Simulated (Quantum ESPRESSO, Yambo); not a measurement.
# FeS2 (Marcasite): G0W0 in Yambo against the bands

How does the gap of FeS2 (Marcasite) converge in the bands?

Program: Yambo 5.3.0. Level of theory: PBE and many-body steps on it, plane waves. Results are calculated unless marked as measured.

## 1. The starting structure

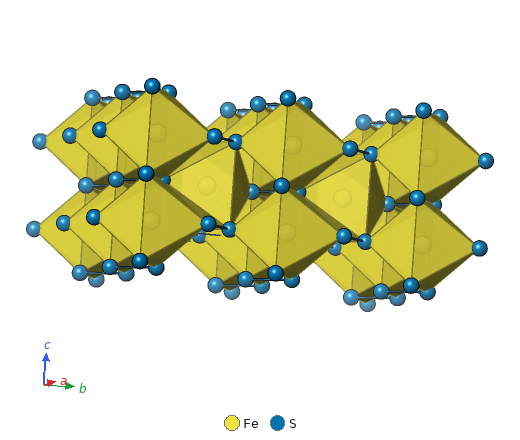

The starting structure, seen from a free direction (iron yellow, sulfur blue). 2×2×1 cells are drawn. Some periodic images of atoms are drawn too.

As a file:

```cif
data_structure
_symmetry_space_group_name_H-M 'P 1'
_symmetry_Int_Tables_number 1
_cell_length_a 4.4446
_cell_length_b 5.4246
_cell_length_c 3.3864
_cell_angle_alpha 90.000
_cell_angle_beta 90.000
_cell_angle_gamma 90.000
_cell_volume 81.65
loop_
_atom_site_label
_atom_site_type_symbol
_atom_site_fract_x
_atom_site_fract_y
_atom_site_fract_z
_atom_site_occupancy
Fe1 Fe 0.00000 0.00000 0.00000 1
Fe2 Fe 0.50000 0.50000 0.50000 1
S3 S 0.20679 0.37484 0.00000 1
S4 S 0.79321 0.62516 0.00000 1
S5 S 0.70679 0.12516 0.50000 1
S6 S 0.29321 0.87484 0.50000 1
```

Geometry: measured (diffraction); atoms relaxed with PBE. The runs that relaxed it are not among those shown.

## 2. 47 bands

This step: Yambo 5.3.0; G0W0 on PBE, plane waves, norm-conserving pseudopotentials.

G0W0 replaces the xc potential by the self-energy, built once from these orbitals. Only a window of levels is corrected, while the sums run over the empty bands that the input names.

Contents of gw1.in:

```
HF_and_locXC
gw0
dyson
ppa
em1d
rim_cut
RandQpts= 1000000
RandGvec= 1 RL
EXXRLvcs= 82 Ry
VXCRLvcs= 328 Ry
Chimod= "HARTREE"
% BndsRnXp
 1 | 47 |
%
NGsBlkXp= 9 Ry
% LongDrXp
 1 | 1 | 1 |
%
% GbndRnge
 1 | 47 |
%
DysSolver= "n"
ExtendOut
PPAPntXp= 27.21138 eV
% QPkrange
 8 | 8 | 27 | 30 |
 6 | 6 | 27 | 30 |
 1 | 1 | 27 | 30 |
%
```

Command:

```console
$ OMP_NUM_THREADS=2 mpirun -n 2 yambo -F gw1.in -J gw1 -C gw1 > gw1.log
```

The program printed:

```text
 Yambo, version 5.3.0

 [02] CORE Variables Setup
 =========================

  [... cell, symmetries and grids as in the set-up ...]

  [02.05] Energies & Occupations
  ==============================

  [X] === General ===
  [X] Electronic Temperature                        :  0.000000  0.000000 [eV K]
  [X] Bosonic    Temperature                        :  0.000000  0.000000 [eV K]
  [X] Finite Temperature mode                       : no
  [X] El. density                                   :  0.68588E+24 [cm-3]
  [X] Fermi Level                                   :  12.47180 [eV]

  [X] === Gaps and Widths ===
  [X] Conduction Band Min                           :  0.823245 [eV]
  [X] Valence Band Max                              :  0.000000 [eV]
  [X] Filled Bands                                  :  28
  [X] Empty Bands                                   :    29   368
  [X] Direct Gap                                    :  1.173163 [eV]
  [X] Direct Gap localized at k                     :   6
  [X] Indirect Gap                                  :  0.823245 [eV]
  [X] Indirect Gap between kpts                     :   8   6
  [X] Last valence band width                       :  0.892804 [eV]
  [X] 1st conduction band width                     :  0.975333 [eV]

 [03] Transferred momenta grid and indexing
 ==========================================

 IBZ Q-points                                      :  18
 BZ  Q-points                                      :   32

 K/Q-points units:
 rlu = crystal or reduced units; cc = cartesian coordinates; iku = interal k-units

 Q [ 1]         [rlu]:  0.000000  0.000000  0.000000
 Q [ 2]         [rlu]:  0.000000  0.000000  0.250000
 Q [ 3]         [rlu]:  0.000000  0.000000 -0.500000
 Q [ 4]         [rlu]:  0.000000 -0.500000  0.000000
 Q [ 5]         [rlu]:  0.000000 -0.500000  0.250000
 Q [ 6]         [rlu]:  0.000000 -0.500000 -0.500000
 Q [ 7]         [rlu]:  0.250000  0.000000  0.000000
 Q [ 8]         [rlu]:  0.250000  0.000000  0.250000
 Q [ 9]         [rlu]:  0.250000  0.000000 -0.500000
 Q [10]         [rlu]:  0.250000 -0.500000  0.000000
     [... 6 further rows ...]
 Q [17]         [rlu]: -0.500000 -0.500000  0.250000
 Q [18]         [rlu]: -0.500000 -0.500000 -0.500000

 [04] Coloumb potential Random Integration (RIM)
 ===============================================

  [04.01] RIM initialization
  ==========================

  * Diagonal components only detected *

  8 x (sBL volume)        :  0.112550 [a.u.]
  sBZ random points       :  1000000
  Points outside the sBZ  :   7992674
  RL volume               :  0.450199 [a.u.]
  Integrated volume       :  0.450611 [a.u.]

  [04.02] RIM integrals
  =====================

  Gamma point sphere radius             :  0.087579 [a.u.]
  Points outside the sphere             :   799977
  [Int_sBZ(q=0) 1/q^2]*(Vol_sBZ)^(-1/3) =:  7.519710
                                 should be <:  7.795600

  Summary of Coulomb integrals for non-metallic bands |Q|[au] RIM/Bare

  Q [1] 0.100000E-4 0.964610 * Q [7] 0.187020 0.872515
  Q [2] 0.245461 1.041070 * Q [4] 0.306467 1.163903
  Q [8] 0.308590 1.012540 * Q [10] 0.359024 1.081561
  Q [13] 0.374040 0.969935 * Q [5] 0.392649 1.085503
  Q [11] 0.434913 1.050814 * Q [14] 0.447389 0.993406
  Q [16] 0.483558 1.017768 * Q [3] 0.490922 1.016754
  Q [9] 0.525339 1.011772 * Q [17] 0.542291 1.015716
  Q [6] 0.578728 1.024605 * Q [12] 0.608197 1.019086
  Q [15] 0.617180 1.004442 * Q [18] 0.689081 1.010257

 [WARNING] [Xp] User bands 1-47 break level degeneracy

 [05] Dipoles
 ============

  [05.01] Setup: observables and procedures
  =========================================

  [WARNING] [x,Vnl] slows the Dipoles computation. To neglect it rename the ns.kb_pp file

 [06] Dynamic Dielectric Matrix (PPA)
 ====================================

 [WR./gw1//ndb.pp]---------------------------------------------------------------
  Brillouin Zone Q/K grids (IBZ/BZ)                :   18   32   18   32
  RL vectors                                       :   8565 [WF]
  Coulomb cutoff potential                         : none
  Electronic Temperature                           :  0.000000 [K]
  Bosonic    Temperature                           :  0.000000 [K]
  PPA    diel. fun.  energies                      : Perdew, Burke & Ernzerhof(X)+Perdew, Burke & Ernzerhof(C)
  wavefunctions                                    : Perdew, Burke & Ernzerhof(X)+Perdew, Burke & Ernzerhof(C)
  Global Gauge                                     : length
  X matrix size                                    :  235
  X band range                                     :    1   47
  X e/h energy range                               : -1.000000 -1.000000 [eV]
  X Time ordering                                  : R
  X Hxc Kernel                                     : HARTREE
  X Drude frequency                                :  0.000000  0.000000
  X poles                                          :  100.0000 [o/o]
  RL vectors in the sum                            :   8565
  [r,Vnl] included                                 : yes
  Field direction                                  :  0.577350E-5  0.577350E-5  0.577350E-5
  BZ energy Double Grid                            : no
  BZ energy DbGd points                            : 0
  BZ Q point size factor                           : -1.000000
  X Optical Averaged directions                    : none

 [07] Local Exchange-Correlation + Non-Local Fock
 ================================================

 [VXC] Plane waves :   55335
 [EXS] Plane waves :   6915

 QP @ state[ 1 ] K range:  1  1
 QP @ state[ 1 ] b range:  27  30
 QP @ state[ 2 ] K range:   6   6
 QP @ state[ 2 ] b range:  27  30
 QP @ state[ 3 ] K range:   8   8
 QP @ state[ 3 ] b range:  27  30

 [xc] Functional : Perdew, Burke & Ernzerhof(X)+Perdew, Burke & Ernzerhof(C)
 [xc] LIBXC used to calculate xc functional
  PP Number of Atomic Species                      :  2
  NLCC RL compoments                               :   55335
  PP Number of Atomic Species                      :  2
  NLCC RL compoments                               :   55335

 [xc] E_xc :  -35.06970 [Ha]
      E_xc :  -70.13940 [Ry]

  Local XC kind (lXC) : Perdew, Burke & Ernzerhof(X)+Perdew, Burke & Ernzerhof(C)
  Non-Local XC kind (nlXC) : Hartree-Fock

  Corrections @ K [1] :  [eV]
 <27|nlXC|27> = -30.40537 -0.99490E-17 <27|lXC|27> = -26.41995  0.18862E-15
 <28|nlXC|28> = -27.59654  0.31428E-17 <28|lXC|28> = -25.61536 -0.43483E-18
 <29|nlXC|29> = -9.826353 -0.39158E-17 <29|lXC|29> = -13.31024 -0.18882E-15
 <30|nlXC|30> = -22.31528 -0.41408E-17 <30|lXC|30> = -26.68000 -0.94250E-16

  Corrections @ K [6] :  [eV]
 <27|nlXC|27> = -32.48619  0.16300E-16 <27|lXC|27> = -27.06333  0.92565E-20
 <28|nlXC|28> = -32.48553  0.29126E-16 <28|lXC|28> = -27.06353 -0.47083E-16
[...]
Corrections @ K [8] :  [eV]
[...]
<28|nlXC|28> = -29.71515  0.76120E-17 <28|lXC|28> = -25.40043 -0.94366E-16
 <29|nlXC|29> = -17.79791 -0.22335E-17 <29|lXC|29> = -23.69270 -0.54884E-20
 <30|nlXC|30> = -18.05437  0.36566E-17 <30|lXC|30> = -23.05141 -0.94222E-16

 [08] Dyson equation: Newton solver
 ==================================

  [08.01] G0W0 (W PPA)
  ====================

  [  GW  ] Bands range     :    1   47
  [GW/PPA] G damping       :  0.100000 [eV]

  QP @ state[ 1 ] K range:  1  1
  QP @ state[ 1 ] b range:  27  30
  QP @ state[ 2 ] K range:   6   6
  QP @ state[ 2 ] b range:  27  30
  QP @ state[ 3 ] K range:   8   8
  QP @ state[ 3 ] b range:  27  30

   Sc/G bands                                       :    1   47
   Sc/G damping                                     :  0.100000 ev
   Sc bands terminator                              : no
   Sx RL components                                 :   6915

   QP @ state[ 1 ] K range                          :  1  1
   QP @ state[ 1 ] b range                          :  27  30
   QP @ state[ 2 ] K range                          :   6   6
   QP @ state[ 2 ] b range                          :  27  30
   QP @ state[ 3 ] K range                          :   8   8
   QP @ state[ 3 ] b range                          :  27  30
   GF energies kind                                 : Perdew, Burke & Ernzerhof(X)+Perdew, Burke & Ernzerhof(C)
   GF WF`s kind                                     : Perdew, Burke & Ernzerhof(X)+Perdew, Burke & Ernzerhof(C)
   Xs energies kind                                 : Perdew, Burke & Ernzerhof(X)+Perdew, Burke & Ernzerhof(C)
   Xs WF`s kind                                     : Perdew, Burke & Ernzerhof(X)+Perdew, Burke & Ernzerhof(C)

 [11] Game Over & Game summary
```

The job ended after 44 s (2 MPI ranks of Arm Neoverse V1, shared host; peak memory 1.6 GiB).

This step gave:

```yaml
g0w0_gap_on_the_points_computed: 1.092 eV
starting_gap_on_the_mesh: 0.8232 eV
k_of_the_valence_top: 0.25, 0, 0.25
k_of_the_conduction_bottom: 0, 0, 0
least_direct_g0w0_gap_on_the_computed_points: 1.449 eV
z_at_the_valence_top: 0.6975
z_at_the_conduction_bottom: 0.7933
```

The gap on the mesh goes from 0.82 eV to 1.09 eV, a correction of +0.27 eV.

## 3. 70 bands

gw2.in, as its differences from gw1.in of step 2:

```diff
@@ -12,3 +12,3 @@
 % BndsRnXp
- 1 | 47 |
+ 1 | 70 |
 %
@@ -19,3 +19,3 @@
 % GbndRnge
- 1 | 47 |
+ 1 | 70 |
 %
```

Command:

```console
$ OMP_NUM_THREADS=2 mpirun -n 2 yambo -F gw2.in -J gw2 -C gw2 > gw2.log
```

The program printed:

```text
 Yambo, version 5.3.0

 [02] CORE Variables Setup
 =========================

  [... cell, symmetries and grids as in the set-up ...]

  [02.05] Energies & Occupations
  ==============================

  [X] === General ===
  [X] Electronic Temperature                        :  0.000000  0.000000 [eV K]
  [X] Bosonic    Temperature                        :  0.000000  0.000000 [eV K]
  [X] Finite Temperature mode                       : no
  [X] El. density                                   :  0.68588E+24 [cm-3]
  [X] Fermi Level                                   :  12.47180 [eV]

  [X] === Gaps and Widths ===
  [X] Conduction Band Min                           :  0.823245 [eV]
  [X] Valence Band Max                              :  0.000000 [eV]
  [X] Filled Bands                                  :  28
  [X] Empty Bands                                   :    29   368
  [X] Direct Gap                                    :  1.173163 [eV]
  [X] Direct Gap localized at k                     :   6
  [X] Indirect Gap                                  :  0.823245 [eV]
  [X] Indirect Gap between kpts                     :   8   6
  [X] Last valence band width                       :  0.892804 [eV]
  [X] 1st conduction band width                     :  0.975333 [eV]

 [03] Transferred momenta grid and indexing
 ==========================================

 IBZ Q-points                                      :  18
 BZ  Q-points                                      :   32

 K/Q-points units:
 rlu = crystal or reduced units; cc = cartesian coordinates; iku = interal k-units

 Q [ 1]         [rlu]:  0.000000  0.000000  0.000000
 Q [ 2]         [rlu]:  0.000000  0.000000  0.250000
 Q [ 3]         [rlu]:  0.000000  0.000000 -0.500000
[...]
Local XC kind (lXC) : Perdew, Burke & Ernzerhof(X)+Perdew, Burke & Ernzerhof(C)
  Non-Local XC kind (nlXC) : Hartree-Fock

  Corrections @ K [1] :  [eV]
 <27|nlXC|27> = -30.40537 -0.99490E-17 <27|lXC|27> = -26.41995  0.18862E-15
 <28|nlXC|28> = -27.59654  0.31428E-17 <28|lXC|28> = -25.61536 -0.43483E-18
 <29|nlXC|29> = -9.826353 -0.39158E-17 <29|lXC|29> = -13.31024 -0.18882E-15
[...]
Corrections @ K [6] :  [eV]
[...]
Corrections @ K [8] :  [eV]
[...]
<29|nlXC|29> = -17.79791 -0.22335E-17 <29|lXC|29> = -23.69270 -0.54884E-20
 <30|nlXC|30> = -18.05437  0.36566E-17 <30|lXC|30> = -23.05141 -0.94222E-16

 [08] Dyson equation: Newton solver
 ==================================

  [08.01] G0W0 (W PPA)
  ====================

  [  GW  ] Bands range     :    1   70
  [GW/PPA] G damping       :  0.100000 [eV]

  QP @ state[ 1 ] K range:  1  1
  QP @ state[ 1 ] b range:  27  30
  QP @ state[ 2 ] K range:   6   6
  QP @ state[ 2 ] b range:  27  30
  QP @ state[ 3 ] K range:   8   8
  QP @ state[ 3 ] b range:  27  30

   Sc/G bands                                       :    1   70
   Sc/G damping                                     :  0.100000 ev
   Sc bands terminator                              : no
   Sx RL components                                 :   6915

   QP @ state[ 1 ] K range                          :  1  1
   QP @ state[ 1 ] b range                          :  27  30
   QP @ state[ 2 ] K range                          :   6   6
   QP @ state[ 2 ] b range                          :  27  30
   QP @ state[ 3 ] K range                          :   8   8
   QP @ state[ 3 ] b range                          :  27  30
   GF energies kind                                 : Perdew, Burke & Ernzerhof(X)+Perdew, Burke & Ernzerhof(C)
   GF WF`s kind                                     : Perdew, Burke & Ernzerhof(X)+Perdew, Burke & Ernzerhof(C)
   Xs energies kind                                 : Perdew, Burke & Ernzerhof(X)+Perdew, Burke & Ernzerhof(C)
   Xs WF`s kind                                     : Perdew, Burke & Ernzerhof(X)+Perdew, Burke & Ernzerhof(C)

 [11] Game Over & Game summary
```

The job ended after 72 s (2 MPI ranks; peak memory 1.6 GiB).

Numbers from this step:

| Item | Value |
| --- | --- |
| G0W0 gap on the points computed | 0.5958 eV |
| starting gap on the mesh | 0.8232 eV |
| k of the valence top | 0.25, 0, 0.25 |
| k of the conduction bottom | 0, 0, 0 |
| least direct G0W0 gap on the computed points | 0.9531 eV |
| Z at the valence top | 0.7131 |
| Z at the conduction bottom | 0.7868 |

Against the run before, the gap moves by −0.496 eV.

## 4. 114 bands

gw3.in, as its differences from gw2.in of step 3:

```diff
@@ -12,3 +12,3 @@
 % BndsRnXp
- 1 | 70 |
+ 1 | 114 |
 %
@@ -19,3 +19,3 @@
 % GbndRnge
- 1 | 70 |
+ 1 | 114 |
 %
```

Command:

```console
$ OMP_NUM_THREADS=2 mpirun -n 2 yambo -F gw3.in -J gw3 -C gw3 > gw3.log
```

The program printed:

```text
 Yambo, version 5.3.0

 [02] CORE Variables Setup
 =========================

  [... cell, symmetries and grids as in the set-up ...]

  [02.05] Energies & Occupations
  ==============================

  [X] === General ===
  [X] Electronic Temperature                        :  0.000000  0.000000 [eV K]
  [X] Bosonic    Temperature                        :  0.000000  0.000000 [eV K]
  [X] Finite Temperature mode                       : no
  [X] El. density                                   :  0.68588E+24 [cm-3]
[...]
QP @ state[ 2 ] b range                          :  27  30
   QP @ state[ 3 ] K range                          :   8   8
   QP @ state[ 3 ] b range                          :  27  30
   GF energies kind                                 : Perdew, Burke & Ernzerhof(X)+Perdew, Burke & Ernzerhof(C)
   GF WF`s kind                                     : Perdew, Burke & Ernzerhof(X)+Perdew, Burke & Ernzerhof(C)
   Xs energies kind                                 : Perdew, Burke & Ernzerhof(X)+Perdew, Burke & Ernzerhof(C)
   Xs WF`s kind                                     : Perdew, Burke & Ernzerhof(X)+Perdew, Burke & Ernzerhof(C)

 [11] Game Over & Game summary
```

Wall time 2.1 min (2 MPI ranks); peak memory 1.6 GiB; 7.9 min of CPU time.

This step gave:

| Quantity | Value |
| --- | --- |
| G0W0 gap on the points computed | 0.4074 eV |
| starting gap on the mesh | 0.8232 eV |
| k of the valence top | 0.25, 0, 0.25 |
| k of the conduction bottom | 0, 0, 0 |
| least direct G0W0 gap on the computed points | 0.7523 eV |

Against the run before, the gap moves by −0.188 eV.

[end of part 1 of 2]

[Paths, hosts, dates, memory and timing lines, banners, echoed tables and standing remarks are left out of the program output.]

[Logs are printed without paths, hosts, clocks, repeated set-up lines and the standing remarks that a program may print on its own settings, such as how far it seeks lower states.]

[Runs of the session that timed out or met a known fault of the program may be left out.]

[Hosts, paths, dates, database ids (printed as entryN), source tags and the programs' standing remarks are cut or masked in the printed files.]

[This study's Quantum ESPRESSO runs used version 7.5.]
